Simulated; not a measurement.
# Formation energy of O_i in Li₃VO₄

An O interstitial, placed in a void with 6 neighbours (O_i) in Li₃VO₄ (Pmn2₁), in a supercell of 64 atoms. The total energies were computed with PBEsol. Formation energies are given with chemical potentials of the pure elements. For O this is the O-rich limit, where the defect costs the least; other conditions shift all charge states alike. The solid line is the lowest formation energy, dotted lines continue each charge state, and the slope is the charge.

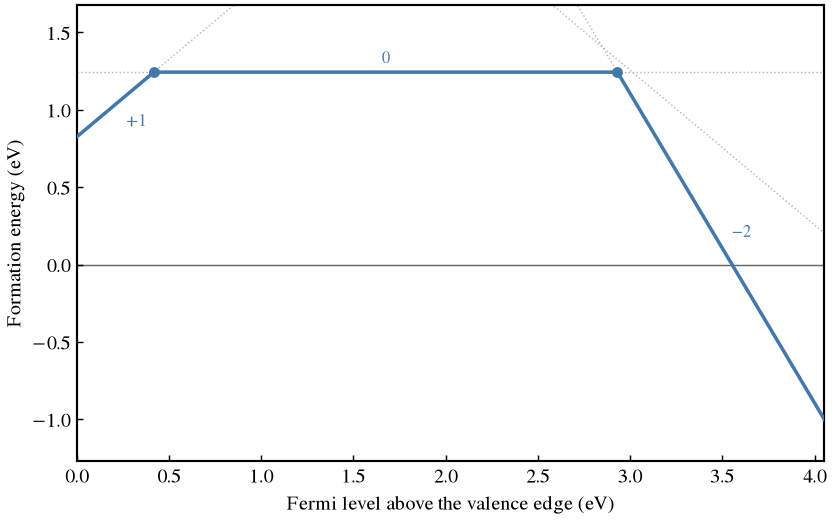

As the Fermi level rises through the gap, the lowest state goes +1 → 0 → −2. The transition levels are ε(+1/0) = 0.42 eV and ε(0/−2) = 2.93 eV, counted from the valence edge. −1 is never the lowest state: the defect goes from 0 straight to −2, which is called negative-U behaviour. The formation energy is negative above about 3.6 eV; the crystal would take up the defect until the Fermi level leaves that range.

Charge states from +1 to −2 were run. Only this site was run; in some charge states another one may be lower. Charged states carry corrections for the periodic images and the potential's zero, of up to 0.74 eV. PBEsol gives a gap of 4.05 eV, probably less than the measured one, and it can misplace deep levels by an eV or more. Whether Li₃VO₄ takes this structure at room conditions isn't tested here.

Measured cost of this study's runs, whether or not they are used above, all on 4 threads of Arm Neoverse V2, shared host:

| run | level | formula | atoms | charge | k-mesh | cutoff | runs | wall time |
| --- | --- | --- | --- | --- | --- | --- | --- | --- |
| relaxation of atoms | PBEsol | Li24V8O33 | 65 | -2 to 0 | 1×1×1 | 420 eV | 2 | 77 s to 2.1 min each |
| relaxation of atoms | PBEsol, spin-polarised | Li24V8O33 | 65 | -2 to +1 | 1×1×1 | 420 eV | 4 | 2.5 to 9.5 min each |
| relaxation of atoms | PBEsol | Li3VO4 | 64 | 0 | 1×1×1 | 420 eV | 1 | 22 s |
| SCF and bands | PBEsol | Li3VO4 | 16 | 0 | 5×5×6 | 420 eV | 2 | 55 s each |
| SCF, from a saved state | PBEsol | Li24V8O33 | 65 | -2 to 0 | 2×2×2 | 420 eV | 6 | 37 to 50 s each |
| SCF and fields at the nuclei, from a saved state | PBEsol, spin-polarised | Li24V8O33 | 65 | -2 to +1 | 2×2×2 | 420 eV | 4 | 86 s to 2.5 min each |
| SCF | PBEsol | Li3VO4 | 64 | 0 | 2×2×2 | 420 eV | 1 | 63 s |
| place-levels (post-processing) | PBEsol | Li24V8O33 | 65 | 0 | – | – | 1 | 0.55 s |

Each time is that of one step. Some steps read the files of earlier runs, which need not all be listed here.
